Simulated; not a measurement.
Single-point calculation of CH3BF2

- system: CH3BF2
- method: RKS B97M-V/def2-TZVPP

The geometry comes from this level: PBE0-D4/def2-TZVP.

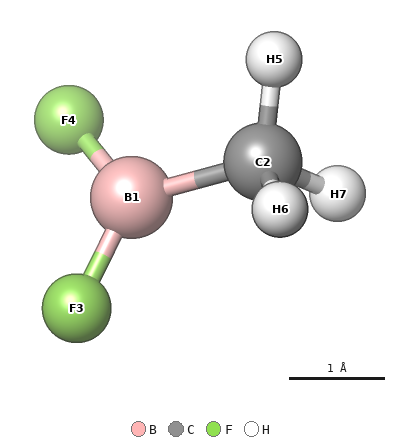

*The input geometry (ball-and-stick view, seen at a tilt; atoms are numbered from 1 in the order of the input).*

Bond lengths as drawn: B–C 1.55 Å, B–F 1.32 Å and C–H 1.09 to 1.10 Å.

Results in brief:

- outcome: converged
- total energy: −7201.2386 eV
- SCF solution under orbital rotations: stable
- hardware: 4 threads of Arm Neoverse N1, 23 GiB of memory available, shared host
- wall time: 4.9 s (CPU time 18 s)
- peak memory: 0.48 GiB

Input file:
```yaml
crystal:
  periodic: [false, false, false]
  atoms:
    - {symbol: B, position_ang: [-0.487899, 0.709100, -0.395151]}
    - {symbol: C, position_ang: [0.583560, 0.181186, -1.390399]}
    - {symbol: F, position_ang: [-1.717244, 0.221359, -0.362228]}
    - {symbol: F, position_ang: [-0.235565, 1.692574, 0.452985]}
    - {symbol: H, position_ang: [1.597098, 0.310941, -1.009243]}
    - {symbol: H, position_ang: [0.418912, -0.864289, -1.653698]}
    - {symbol: H, position_ang: [0.514473, 0.759376, -2.319191]}
basis:
  gaussian: {orbitals: def2-TZVPP}
hamiltonian: {xc: {name: B97M-V}}
```

Launch command:
```bash
dft run in.yaml --threads 4 --pin off --events-out ev --progress --plain --max-ram 9574MiB
```

The program's output:
```
Functional definition: B97M-V
  name "B97M-V"
  cite "Mardirossian & Head-Gordon, J. Chem. Phys. 142, 074111 (2015) doi:10.1063/1.4907719"
  cite "Becke, J. Chem. Phys. 107, 8554 (1997) doi:10.1063/1.475007"
  cite "Vydrov & Van Voorhis, J. Chem. Phys. 133, 244103 (2010) doi:10.1063/1.3521275"
  # Of w^i u^j: cxij and so on, Table III.
  parameter cx00 = 1.000
  parameter cx01 = 1.308
  parameter cx02 = 1.901
  parameter cx10 = 0.416
  parameter cx11 = 3.070
  parameter css00 = 1.000
  parameter css02 = -1.855
  parameter css10 = -5.668
  parameter css32 = -20.497
  parameter css42 = -20.364
  parameter cos00 = 1.000
  parameter cos01 = 1.573
  parameter cos03 = -6.298
  parameter cos10 = 2.535
  parameter cos32 = -6.427
  parameter b = 6.0
  parameter c = 0.01
  gx(w, u) = cx00 + cx01*u + cx02*u^2 + (cx10 + cx11*u)*w
  gss(w, u) = css00 + css02*u^2 + css10*w + (css32*w^3 + css42*w^4)*u^2
  gos(w, u) = cos00 + cos01*u + cos03*u^3 + cos10*w + cos32*w^3*u^2
  exchange = spin_sum(e_x_unif_s*gx(b97_w, b97_u_x))
  correlation = spin_sum(e_c_pw_mod_same_spin*gss(b97_w, b97_u_same))
      + integral(e_c_pw_mod_opposite_spin*gos(b97_w_opposite, b97_u_opposite)) + vv10(b, c)
838 factors; their error is unknown
mean field evaluation 1: about -7194.5211 eV, gradient 6.0e1 eV
mean field evaluation 2: about -7191.0887 eV, gradient 7.0e1 eV
mean field evaluation 4: about -7201.2247 eV, gradient 3.7e0 eV
mean field evaluation 8: about -7201.2385 eV, gradient 4.3e-2 eV
mean field evaluation 16: about -7201.2385 eV, gradient 1.1e-5 eV
mean field -7201.23852540 eV, -264.6406346336 hartree, gradient 2.7e-5 eV, S^2 0.000000; 0 other end points of the search recorded, 0 dependent functions left out
reference -7201.23858037 eV, -264.6406366537 hartree; 16, 16 occupied and 150, 150 virtual orbitals, 838 factors
Total energy: -7201.23858037 eV, -264.6406366537 hartree
```
